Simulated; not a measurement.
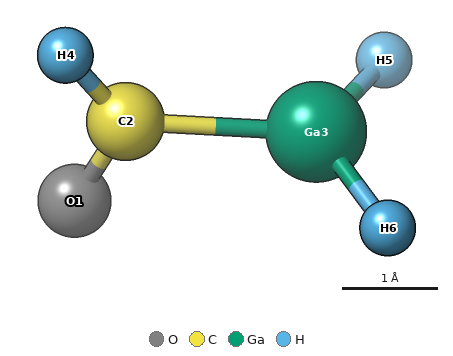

Fig. 1: The starting structure (ball-and-stick view, seen at a tilt; atoms are numbered from 1 in the order of the input). Sticks mark near contacts.

**Molecular dynamics of CH3GaO**

The run: molecular dynamics of CH3GaO. Method and program: RKS revPBE/def2-SVP.

The geometry comes from this level: PBE0-D4/def2-TZVP. Figures and captions count atoms from 1; the log counts them from 0 in places.

## Output
```
Functional definition: revPBE
  name "revPBE"
  cite "Zhang & Yang, Phys. Rev. Lett. 80, 890 (1998) doi:10.1103/PhysRevLett.80.890"
  cite "Perdew, Burke & Ernzerhof, Phys. Rev. Lett. 77, 3865 (1996) doi:10.1103/PhysRevLett.77.3865"
  parameter kappa = 1.245
  parameter beta = 0.06672455060314922
  exchange = pbe_x(kappa = kappa, mu = beta*pi^2/3)
  correlation = pbe_c(beta = beta)
830 factors; their error is unknown
mean field evaluation 1: about -55490.9166 eV, gradient 5.0e1 eV
mean field evaluation 2: about -55435.6893 eV, gradient 1.4e2 eV
mean field evaluation 4: about -55495.4811 eV, gradient 8.5e0 eV
mean field evaluation 8: about -55495.7082 eV, gradient 7.7e-2 eV
mean field evaluation 16: about -55495.6727 eV, gradient 5.6e-5 eV
mean field -55495.67274705 eV, -2039.4283571359 hartree, gradient 5.6e-5 eV, S^2 0.000000; 0 other end points of the search recorded, 0 dependent functions left out
the calculation of the forces begins
reference -55495.67278891 eV, -2039.4283586743 hartree; 24, 24 occupied and 51, 51 virtual orbitals, 830 factors
md step     0: t =     0.00 fs  T =   416.7 K  F+E_penalty+E_count = -55495.67274705 eV  E_kin = 0.323150 eV  (26 SCF iters)
these checks for a lower state are left out or cut short: starts, cluster_reference, orbital_swaps, neighbouring_geometries, increment
830 factors; their error is unknown
mean field -55495.68295237 eV, -2039.4287321746 hartree, gradient 2.1e-5 eV, S^2 0.000000; 0 other end points of the search recorded, 0 dependent functions left out
[... from here on the field's lines of each further geometry are left out, up to the last ...]
md step     1: t =     1.00 fs  T =   364.1 K  F+E_penalty+E_count = -55495.68295237 eV  E_kin = 0.282376 eV  (29 SCF iters)
md step     2: t =     2.00 fs  T =   344.9 K  F+E_penalty+E_count = -55495.68468833 eV  E_kin = 0.267468 eV  (28 SCF iters)
md step     3: t =     3.00 fs  T =   313.3 K  F+E_penalty+E_count = -55495.67479798 eV  E_kin = 0.243009 eV  (28 SCF iters)
md step     4: t =     4.00 fs  T =   321.5 K  F+E_penalty+E_count = -55495.65897390 eV  E_kin = 0.249374 eV  (29 SCF iters)
md step     5: t =     5.00 fs  T =   339.8 K  F+E_penalty+E_count = -55495.64378450 eV  E_kin = 0.263562 eV  (28 SCF iters)
md step     6: t =     6.00 fs  T =   335.6 K  F+E_penalty+E_count = -55495.63037166 eV  E_kin = 0.260298 eV  (29 SCF iters)
md step     7: t =     7.00 fs  T =   326.5 K  F+E_penalty+E_count = -55495.61806511 eV  E_kin = 0.253246 eV  (29 SCF iters)
md step     8: t =     8.00 fs  T =   347.3 K  F+E_penalty+E_count = -55495.60966617 eV  E_kin = 0.269336 eV  (28 SCF iters)
md step     9: t =     9.00 fs  T =   335.4 K  F+E_penalty+E_count = -55495.60851554 eV  E_kin = 0.260094 eV  (29 SCF iters)
md step    10: t =    10.00 fs  T =   335.9 K  F+E_penalty+E_count = -55495.61079534 eV  E_kin = 0.260481 eV  (29 SCF iters)
md step    11: t =    11.00 fs  T =   327.4 K  F+E_penalty+E_count = -55495.61036505 eV  E_kin = 0.253897 eV  (29 SCF iters)
md step    12: t =    12.00 fs  T =   309.6 K  F+E_penalty+E_count = -55495.60500173 eV  E_kin = 0.240082 eV  (28 SCF iters)
md step    13: t =    13.00 fs  T =   275.5 K  F+E_penalty+E_count = -55495.58765654 eV  E_kin = 0.213652 eV  (29 SCF iters)
md step    14: t =    14.00 fs  T =   269.7 K  F+E_penalty+E_count = -55495.56160445 eV  E_kin = 0.209160 eV  (29 SCF iters)
md step    15: t =    15.00 fs  T =   204.8 K  F+E_penalty+E_count = -55495.54111689 eV  E_kin = 0.158869 eV  (28 SCF iters)
md step    16: t =    16.00 fs  T =   181.3 K  F+E_penalty+E_count = -55495.53832535 eV  E_kin = 0.140623 eV  (30 SCF iters)
md step    17: t =    17.00 fs  T =   205.5 K  F+E_penalty+E_count = -55495.54651007 eV  E_kin = 0.159410 eV  (30 SCF iters)
md step    18: t =    18.00 fs  T =   211.4 K  F+E_penalty+E_count = -55495.55384624 eV  E_kin = 0.163940 eV  (27 SCF iters)
md step    19: t =    19.00 fs  T =   217.3 K  F+E_penalty+E_count = -55495.56326111 eV  E_kin = 0.168496 eV  (30 SCF iters)
the calculation of the forces begins
reference -55495.57691865 eV, -2039.4248355073 hartree; 24, 24 occupied and 51, 51 virtual orbitals, 830 factors
830 factors; their error is unknown
mean field -55495.57687638 eV, -2039.4248339541 hartree, gradient 2.1e-5 eV, S^2 0.000000; 1 other end points of the search recorded, 0 dependent functions left out
the calculation of the forces begins
reference -55495.57691865 eV, -2039.4248355073 hartree; 24, 24 occupied and 51, 51 virtual orbitals, 830 factors
md step    20: t =    20.00 fs  T =   234.8 K  F+E_penalty+E_count = -55495.57687638 eV  E_kin = 0.182135 eV  (27 SCF iters)
```

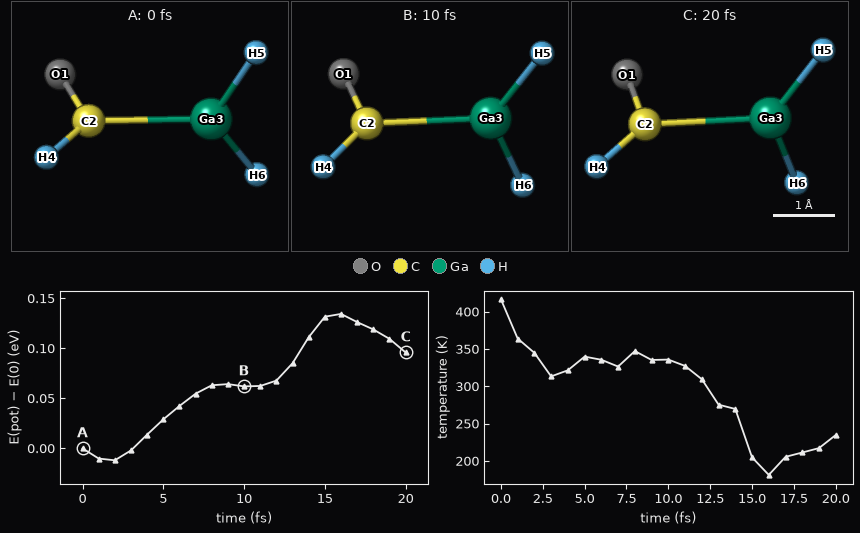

Fig. 2: Frames of the molecular dynamics (ball-and-stick, seen at a tilt) above the curves, on which the letters mark them. The trajectory kept here has 21 frames over 20 fs. The temperature starts at 417 K, ranges from 181 to 417 K and averages 252 K over the second half. The potential energy ends 0.096 eV above its first value. After an unweighted best fit of the last frame on the first, the root-mean-square displacement is 0.19 Å.

```
Total energy: -55495.57691865 eV, -2039.4248355073 hartree
Atom 0 at     0.104304    -1.560571     0.793500 Å, force     0.903198    -0.859019     0.995207 eV/Å
Atom 1 at    -0.557863    -0.980370    -0.041445 Å, force    -0.023714     1.366530    -0.439911 eV/Å
Atom 2 at     0.371404     0.864604    -0.048854 Å, force    -0.996997    -0.334392     0.092436 eV/Å
Atom 3 at    -1.525979    -1.429383    -0.365817 Å, force    -0.463615    -0.194215    -0.487335 eV/Å
Atom 4 at     1.712016     1.194095    -0.760470 Å, force     0.291995    -0.026327    -0.077301 eV/Å
Atom 5 at    -0.385118     1.707911     1.082366 Å, force     0.289133     0.047423    -0.083096 eV/Å
Dipole moment:    -0.165926     0.143380    -0.290230 e Å
```

## Trajectory as extended XYZ (Å, eV, eV/Å), 21 frames, from step=0 to step=20
```
6
Properties=species:S:1:pos:R:3:forces:R:3 step=0 time_fs=0.0 energy=-55495.67275 temperature=416.7
O     0.1295   -1.6711    0.7634    0.7727  -0.7688   1.0523
C    -0.4340   -0.9803   -0.0552   -0.3507   0.6907  -0.6118
Ga    0.3008    0.8943   -0.0778   -0.1113   0.0778  -0.1386
H    -1.2494   -1.4277   -0.6714   -0.5166  -0.2043  -0.4215
H     1.5675    1.1884   -0.9504    0.2512   0.0423  -0.0930
H    -0.2723    1.9323    0.9451   -0.0454   0.1623   0.2126
6
Properties=species:S:1:pos:R:3:forces:R:3 step=1 time_fs=1.0 energy=-55495.68295 temperature=364.1
O     0.1266   -1.6644    0.7678    0.5301  -0.6014   0.7456
C    -0.4430   -0.9772   -0.0566   -0.3511   0.4656  -0.5294
Ga    0.3040    0.8925   -0.0782   -0.0389   0.0486  -0.2824
H    -1.2806   -1.4177   -0.6692   -0.2469  -0.1430  -0.1927
H     1.5751    1.1929   -0.9599    0.1377   0.0188   0.0120
H    -0.3029    1.9133    0.9372   -0.0310   0.2115   0.2469
6
Properties=species:S:1:pos:R:3:forces:R:3 step=2 time_fs=2.0 energy=-55495.68469 temperature=344.9
O     0.1247   -1.6579    0.7721    0.2592  -0.3987   0.4044
C    -0.4517   -0.9735   -0.0578   -0.3879   0.1718  -0.4498
Ga    0.3073    0.8908   -0.0785    0.0145   0.0639  -0.3769
H    -1.3128   -1.4100   -0.6701    0.0862  -0.0483   0.0717
H     1.5843    1.1959   -0.9681    0.0248  -0.0056   0.1123
H    -0.3304    1.8989    0.9325    0.0032   0.2170   0.2383
6
Properties=species:S:1:pos:R:3:forces:R:3 step=3 time_fs=3.0 energy=-55495.67480 temperature=313.3
O     0.1238   -1.6520    0.7763   -0.0339  -0.1877   0.0443
C    -0.4609   -0.9705   -0.0590   -0.3467  -0.0780  -0.3121
Ga    0.3107    0.8892   -0.0784    0.0657   0.0867  -0.4577
H    -1.3432   -1.4009   -0.6715    0.3665   0.0045   0.2943
H     1.5948    1.1990   -0.9766   -0.0974  -0.0333   0.2163
H    -0.3542    1.8858    0.9310    0.0458   0.2077   0.2149
6
Properties=species:S:1:pos:R:3:forces:R:3 step=4 time_fs=4.0 energy=-55495.65897 temperature=321.5
O     0.1233   -1.6467    0.7807   -0.3278   0.0274  -0.3168
C    -0.4705   -0.9680   -0.0604   -0.1752  -0.2548  -0.0722
Ga    0.3143    0.8875   -0.0780    0.0902   0.1296  -0.5010
H    -1.3698   -1.3894   -0.6672    0.5189  -0.0080   0.4154
H     1.6065    1.2045   -0.9823   -0.2112  -0.0626   0.3113
H    -0.3763    1.8749    0.9330    0.1051   0.1685   0.1632
6
Properties=species:S:1:pos:R:3:forces:R:3 step=5 time_fs=5.0 energy=-55495.64378 temperature=339.8
O     0.1226   -1.6413    0.7847   -0.5849   0.2212  -0.6350
C    -0.4808   -0.9664   -0.0622    0.1178  -0.3384   0.2447
Ga    0.3182    0.8856   -0.0775    0.0703   0.1830  -0.4986
H    -1.3909   -1.3776   -0.6550    0.5164  -0.0783   0.4174
H     1.6179    1.2123   -0.9837   -0.2992  -0.0907   0.3846
H    -0.3963    1.8653    0.9395    0.1796   0.1031   0.0870
6
Properties=species:S:1:pos:R:3:forces:R:3 step=6 time_fs=6.0 energy=-55495.63037 temperature=335.6
O     0.1213   -1.6362    0.7882   -0.7686   0.3594  -0.8650
C    -0.4911   -0.9660   -0.0642    0.4961  -0.3048   0.5878
Ga    0.3227    0.8836   -0.0766    0.0086   0.2206  -0.4695
H    -1.4055   -1.3676   -0.6354    0.3596  -0.1945   0.3080
H     1.6283    1.2187   -0.9821   -0.3570  -0.1112   0.4364
H    -0.4148    1.8556    0.9487    0.2613   0.0304   0.0023
6
Properties=species:S:1:pos:R:3:forces:R:3 step=7 time_fs=7.0 energy=-55495.61807 temperature=326.5
O     0.1194   -1.6310    0.7914   -0.8511   0.4173  -0.9772
C    -0.4999   -0.9672   -0.0659    0.8552  -0.1750   0.8784
Ga    0.3276    0.8817   -0.0754   -0.0860   0.2265  -0.4346
H    -1.4161   -1.3620   -0.6112    0.1222  -0.3175   0.1407
H     1.6360    1.2218   -0.9779   -0.3731  -0.1203   0.4605
H    -0.4308    1.8466    0.9566    0.3329  -0.0310  -0.0679
6
Properties=species:S:1:pos:R:3:forces:R:3 step=8 time_fs=8.0 energy=-55495.60967 temperature=347.3
O     0.1170   -1.6250    0.7943   -0.8391   0.4176  -0.9956
C    -0.5068   -0.9687   -0.0674    1.0977  -0.0260   1.0862
Ga    0.3326    0.8796   -0.0738   -0.2010   0.1906  -0.4053
H    -1.4285   -1.3608   -0.5813   -0.0990  -0.4036  -0.0293
H     1.6383    1.2237   -0.9700   -0.3312  -0.1172   0.4440
H    -0.4418    1.8360    0.9621    0.3727  -0.0613  -0.1000
6
Properties=species:S:1:pos:R:3:forces:R:3 step=9 time_fs=9.0 energy=-55495.60852 temperature=335.4
O     0.1142   -1.6185    0.7962   -0.7523   0.3796  -0.9344
C    -0.5128   -0.9696   -0.0679    1.1500   0.0746   1.1564
Ga    0.3373    0.8776   -0.0722   -0.3351   0.1031  -0.3826
H    -1.4449   -1.3645   -0.5487   -0.2082  -0.4129  -0.1412
H     1.6343    1.2252   -0.9581   -0.2227  -0.1012   0.3791
H    -0.4477    1.8212    0.9639    0.3682  -0.0432  -0.0773
6
Properties=species:S:1:pos:R:3:forces:R:3 step=10 time_fs=10.0 energy=-55495.61080 temperature=335.9
O     0.1117   -1.6116    0.7973   -0.6200   0.3043  -0.8160
C    -0.5181   -0.9704   -0.0677    1.0157   0.1392   1.0963
Ga    0.3418    0.8760   -0.0706   -0.4650  -0.0326  -0.3833
H    -1.4649   -1.3710   -0.5175   -0.1765  -0.3541  -0.1811
H     1.6265    1.2267   -0.9449   -0.0721  -0.0778   0.2831
H    -0.4470    1.8043    0.9621    0.3180   0.0210   0.0009
6
Properties=species:S:1:pos:R:3:forces:R:3 step=11 time_fs=11.0 energy=-55495.61037 temperature=327.4
O     0.1095   -1.6043    0.7978   -0.4640   0.2073  -0.6696
C    -0.5227   -0.9707   -0.0668    0.7294   0.1662   0.9580
Ga    0.3462    0.8748   -0.0686   -0.5581  -0.1692  -0.4026
H    -1.4885   -1.3775   -0.4868   -0.0215  -0.2435  -0.1710
H     1.6213    1.2288   -0.9306    0.0667  -0.0581   0.1892
H    -0.4409    1.7888    0.9608    0.2475   0.0974   0.0961
6
Properties=species:S:1:pos:R:3:forces:R:3 step=12 time_fs=12.0 energy=-55495.60500 temperature=309.6
O     0.1073   -1.5978    0.7978   -0.2669   0.0688  -0.4633
C    -0.5264   -0.9711   -0.0641    0.2689   0.1676   0.7073
Ga    0.3502    0.8737   -0.0665   -0.6442  -0.3115  -0.4147
H    -1.5152   -1.3856   -0.4590    0.2624  -0.0781  -0.1141
H     1.6177    1.2300   -0.9129    0.2180  -0.0333   0.0811
H    -0.4317    1.7728    0.9611    0.1618   0.1865   0.2038
6
Properties=species:S:1:pos:R:3:forces:R:3 step=13 time_fs=13.0 energy=-55495.58766 temperature=275.5
O     0.1058   -1.5917    0.7970   -0.0159  -0.1262  -0.1800
C    -0.5288   -0.9721   -0.0604   -0.2835   0.2067   0.3718
Ga    0.3539    0.8728   -0.0650   -0.7366  -0.4796  -0.4220
H    -1.5415   -1.3948   -0.4338    0.5793   0.0970  -0.0542
H     1.6147    1.2288   -0.8911    0.4048   0.0034  -0.0536
H    -0.4192    1.7559    0.9609    0.0519   0.2987   0.3381
6
Properties=species:S:1:pos:R:3:forces:R:3 step=14 time_fs=14.0 energy=-55495.56160 temperature=269.7
O     0.1048   -1.5859    0.7952    0.2711  -0.3493   0.1501
C    -0.5311   -0.9739   -0.0568   -0.7200   0.3366   0.0500
Ga    0.3574    0.8719   -0.0634   -0.8776  -0.6391  -0.3878
H    -1.5595   -1.4047   -0.4096    0.7482   0.2143  -0.0574
H     1.6124    1.2282   -0.8648    0.6258   0.0477  -0.2092
H    -0.4049    1.7421    0.9638   -0.0475   0.3898   0.4544
6
Properties=species:S:1:pos:R:3:forces:R:3 step=15 time_fs=15.0 energy=-55495.54112 temperature=204.8
O     0.1042   -1.5805    0.7932    0.5513  -0.5721   0.4801
C    -0.5346   -0.9763   -0.0534   -0.9268   0.5707  -0.2098
Ga    0.3604    0.8708   -0.0613   -1.0517  -0.7445  -0.3072
H    -1.5658   -1.4112   -0.3872    0.6985   0.2327  -0.1255
H     1.6131    1.2276   -0.8381    0.8245   0.0885  -0.3425
H    -0.3938    1.7325    0.9720   -0.0958   0.4246   0.5049
6
Properties=species:S:1:pos:R:3:forces:R:3 step=16 time_fs=16.0 energy=-55495.53833 temperature=181.3
O     0.1038   -1.5758    0.7922    0.7776  -0.7475   0.7456
C    -0.5383   -0.9782   -0.0503   -0.9389   0.8189  -0.3771
Ga    0.3630    0.8694   -0.0591   -1.1710  -0.7263  -0.2017
H    -1.5633   -1.4141   -0.3686    0.5035   0.1819  -0.2249
H     1.6218    1.2262   -0.8169    0.8866   0.1001  -0.3831
H    -0.3896    1.7275    0.9875   -0.0577   0.3729   0.4412
6
Properties=species:S:1:pos:R:3:forces:R:3 step=17 time_fs=17.0 energy=-55495.54651 temperature=205.5
O     0.1042   -1.5715    0.7919    0.9414  -0.8662   0.9390
C    -0.5421   -0.9798   -0.0475   -0.7708   1.0643  -0.4585
Ga    0.3653    0.8681   -0.0568   -1.2501  -0.6263  -0.0673
H    -1.5535   -1.4165   -0.3549    0.1898   0.0772  -0.3435
H     1.6374    1.2220   -0.7987    0.8469   0.0902  -0.3603
H    -0.3894    1.7259    1.0101    0.0427   0.2607   0.2906
6
Properties=species:S:1:pos:R:3:forces:R:3 step=18 time_fs=18.0 energy=-55495.55385 temperature=211.4
O     0.1044   -1.5675    0.7921    1.0355  -0.9275   1.0590
C    -0.5469   -0.9810   -0.0448   -0.4896   1.2769  -0.4794
Ga    0.3676    0.8668   -0.0543   -1.2622  -0.5218   0.0396
H    -1.5411   -1.4198   -0.3478   -0.1664  -0.0534  -0.4571
H     1.6577    1.2136   -0.7825    0.7409   0.0661  -0.3025
H    -0.3887    1.7232    1.0345    0.1419   0.1597   0.1404
6
Properties=species:S:1:pos:R:3:forces:R:3 step=19 time_fs=19.0 energy=-55495.56326 temperature=217.3
O     0.1042   -1.5637    0.7926    1.0189  -0.9157   1.0696
C    -0.5523   -0.9810   -0.0432   -0.2076   1.3805  -0.4553
Ga    0.3695    0.8655   -0.0516   -1.1724  -0.4261   0.0896
H    -1.5312   -1.4242   -0.3514   -0.4147  -0.1571  -0.5157
H     1.6824    1.2033   -0.7698    0.5532   0.0266  -0.2057
H    -0.3873    1.7161    1.0592    0.2227   0.0918   0.0175
6
Properties=species:S:1:pos:R:3:forces:R:3 step=20 time_fs=20.0 energy=-55495.57688 temperature=234.8
O     0.1043   -1.5606    0.7935    0.9032  -0.8590   0.9952
C    -0.5579   -0.9804   -0.0414   -0.0237   1.3665  -0.4399
Ga    0.3714    0.8646   -0.0489   -0.9970  -0.3344   0.0924
H    -1.5260   -1.4294   -0.3658   -0.4636  -0.1942  -0.4873
H     1.7120    1.1941   -0.7605    0.2920  -0.0263  -0.0773
H    -0.3851    1.7079    1.0824    0.2891   0.0474  -0.0831
```

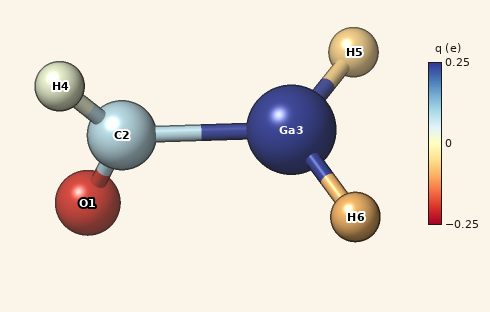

Fig. 3: Mulliken charges, as the colour of each atom (ball-and-stick view, seen at a tilt; atoms are numbered from 1 in the order of the input). By element: O −0.20, C +0.08, Ga +0.24 and H −0.08 to +0.02 e.

This output came from the following input.

## The input
```yaml
crystal:
  periodic: [false, false, false]
  atoms:
    - {symbol: O, position_ang: [0.129496, -1.671103, 0.763385]}
    - {symbol: C, position_ang: [-0.434045, -0.980321, -0.055209]}
    - {symbol: Ga, position_ang: [0.300828, 0.894314, -0.077760]}
    - {symbol: H, position_ang: [-1.249400, -1.427717, -0.671383]}
    - {symbol: H, position_ang: [1.567469, 1.188411, -0.950378]}
    - {symbol: H, position_ang: [-0.272348, 1.932315, 0.945145]}
basis:
  gaussian: {orbitals: def2-SVP}
hamiltonian: {xc: {name: revPBE}}
md: {timestep: 1 fs, n_steps: 20, ensemble: nvt_langevin, temperature: 500, initial_velocities: maxwell_boltzmann, friction: 0.01, seed: 728}
```

Launch command:
```bash
dft run in.yaml --threads 2 --pin off --events-out ev --progress --plain --max-ram 4352MiB
```

## Results in brief

```json
{"quantity": "outcome", "value": "finished"}
{"quantity": "mean temperature over the second half", "value": "252 K"}
{"quantity": "trajectory", "value": "20 steps, 20 fs"}
{"quantity": "ensemble", "value": "nvt_langevin"}
{"quantity": "temperature in the input", "value": "500 K"}
{"quantity": "time step", "value": "1 fs"}
{"quantity": "potential energy (last step)", "value": "−55495.5769 eV"}
{"quantity": "SCF solution under orbital rotations (last step)", "value": "stable"}
{"quantity": "largest force (length of the vector) (last step)", "value": "1.595 eV/Å"}
{"quantity": "dipole moment (last step)", "value": "1.75 D"}
{"quantity": "hardware", "value": "2 threads of Arm Neoverse V1, 23 GiB of memory available, shared host"}
{"quantity": "wall time", "value": "19 s (CPU time 36 s)"}
{"quantity": "peak memory", "value": "0.13 GiB"}
```

## Remarks

So short a trajectory is not equilibrated. The logged temperature at the start can lie below the typed one, since it is counted over all degrees of freedom. The temperature stays far from the 500 K of the thermostat over the second half: the run isn't equilibrated.
